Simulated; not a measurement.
**CH2AlClFN (charge +1): single-point calculation**

The run: single-point calculation of CH2AlClFN, charge +1, multiplicity 2. Method and program: UKS SPW92/cc-pVTZ-rifit.

Some settings of this run were made unusual or wrong on purpose. The geometry comes from this level: PBE0-D4/def2-TZVP.

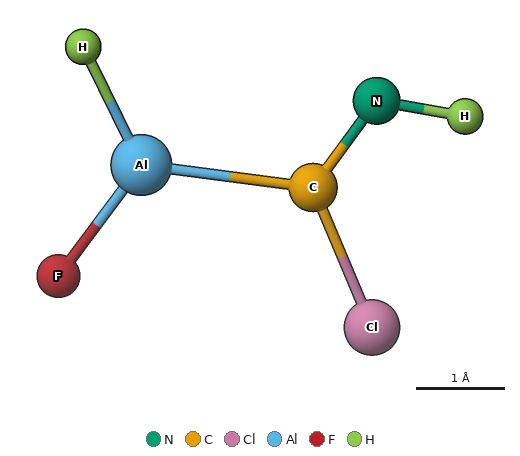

*The structure (ball-and-stick view, seen at a tilt). Sticks mark near contacts.*

**What the run reported**

| quantity | value |
| --- | --- |
| outcome | converged |
| total energy | −24033.1232 eV |
| ⟨S²⟩ | 0.752 |
| SCF solution under orbital rotations | stable |
| largest force (length of the vector) | 4.223 eV/Å |
| hardware | 2 threads of INTEL XEON PLATINUM @ 2.10GHz, 23 GiB of memory available, shared host |
| wall time | 19 s (CPU time 33 s) |
| peak memory | 1.4 GiB |

**What went wrong**

A setting was made wrong on purpose: basis. The run converged all the same; its numbers are those of the faulty input and shouldn't be used.

**The input**
```yaml
crystal:
  periodic: [false, false, false]
  atoms:
    - {symbol: N, position_ang: [0.950957, -0.948755, 0.883738]}
    - {symbol: C, position_ang: [-0.076212, -0.313272, 0.548699]}
    - {symbol: Cl, position_ang: [-1.562004, -0.303738, 1.528962]}
    - {symbol: Al, position_ang: [-0.013660, 0.702800, -1.138358]}
    - {symbol: F, position_ang: [-1.395679, 1.445310, -1.627141]}
    - {symbol: H, position_ang: [0.871063, -1.464782, 1.762798]}
    - {symbol: H, position_ang: [1.286735, 0.814436, -2.004398]}
basis:
  gaussian: {orbitals: cc-pVTZ-rifit, fitting: {mean_field: cc-pVTZ-jkfit}}
total_charge: 1
magnetization: {spin_polarized: true, initial_magnetization: 1}
hamiltonian: {xc: {name: SPW92}, pseudopotentials: {relativity: scalar}}
output: {forces: true}
```

Launched with:
```bash
dft run in.yaml --threads 2 --pin off --events-out ev --progress --plain --max-ram 4352MiB
```

**The program's output**
```
Functional definition: SPW92
  name "SPW92"
  cite "Dirac, Proc. Camb. Phil. Soc. 26, 376 (1930) doi:10.1017/S0305004100016108"
  cite "Slater, Phys. Rev. 81, 385 (1951) doi:10.1103/PhysRev.81.385"
  cite "Perdew & Wang, Phys. Rev. B 45, 13244 (1992) doi:10.1103/PhysRevB.45.13244"
  exchange = slater_x
  correlation = pw_c
539 factors; integrals over basis functions are off by at most 8.9e0 eV
mean field evaluation 1: about -24019.7404 eV, gradient 5.7e1 eV
mean field evaluation 2: about -23917.4352 eV, gradient 1.5e2 eV
mean field evaluation 4: about -24025.2789 eV, gradient 4.2e1 eV
mean field evaluation 8: about -24033.0634 eV, gradient 2.8e0 eV
mean field evaluation 16: about -24033.1231 eV, gradient 4.0e-3 eV
mean field evaluation 32: about -24032.9693 eV, gradient 1.7e0 eV
mean field -24033.12313327 eV, -883.2009849116 hartree, gradient 2.5e-5 eV, S^2 0.751998; 7 other end points of the search recorded, 0 dependent functions left out
the calculation of the forces begins
reference -24033.12316564 eV, -883.2009861014 hartree; 27, 26 occupied and 520, 521 virtual orbitals, 539 factors
Total energy: -24033.12316564 eV, -883.2009861014 hartree
Relativity: scalar
Atom 0 at     0.950957    -0.948755     0.883738 Å, force    -3.276855     2.030419    -1.035610 eV/Å
Atom 1 at    -0.076212    -0.313272     0.548699 Å, force     1.333831    -2.255359     2.727130 eV/Å
Atom 2 at    -1.562004    -0.303738     1.528962 Å, force     1.191404     0.493954    -1.582008 eV/Å
Atom 3 at    -0.013660     0.702800    -1.138358 Å, force    -3.343339     2.041219    -1.578724 eV/Å
Atom 4 at    -1.395679     1.445310    -1.627141 Å, force     2.899875    -1.687024     1.242572 eV/Å
Atom 5 at     0.871063    -1.464782     1.762798 Å, force     0.911164    -0.508529     0.181106 eV/Å
Atom 6 at     1.286735     0.814436    -2.004398 Å, force     0.283921    -0.114680     0.045533 eV/Å
Dipole moment:     0.579958    -0.373263     0.272922 e Å
```

Hardware: 2 threads of Intel Xeon Platinum 8581C. The machine was shared, and the program was a development build.
